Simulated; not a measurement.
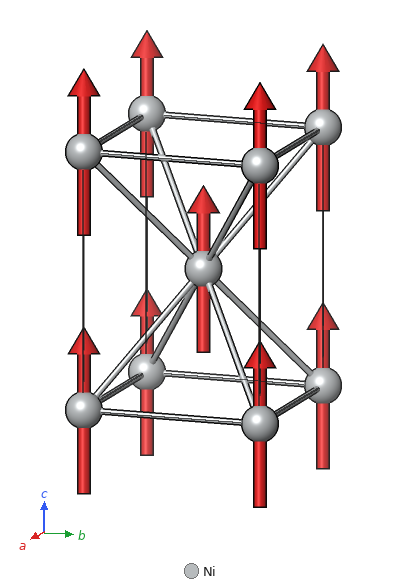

The figure gives a ball-and-stick picture of the atoms, viewed slightly off an axis. The parallelepiped is the simulation cell. Arrows are the site magnetic moments above 0.25 μB; longer means larger, and red and blue are up and down (without spin-orbit coupling the axis itself is arbitrary).

This is the state reached for Ni. Level of theory and settings: DFT, BLYP, plane waves (420 eV) with PAW, scalar-relativistic, a 20×20×14 k-point grid, Fermi-Dirac smearing of 0.05 eV, collinear spins.

How are the moments ordered?

Ferromagnetic (within this cell). Site moments: 2 Ni +0.7 μB. The net spin moment of the whole cell is 1.3 μB.

The structure was taken from a structure as deposited in the Crystallography Open Database. Earlier steps of the study may have refined or changed the cell and positions. An electronic-structure calculation with the program was run on it.

The BLYP equation of state behind this (2 atoms in its input) took 20 s of wall time on 4 threads (processor not recorded). The program was a development build.
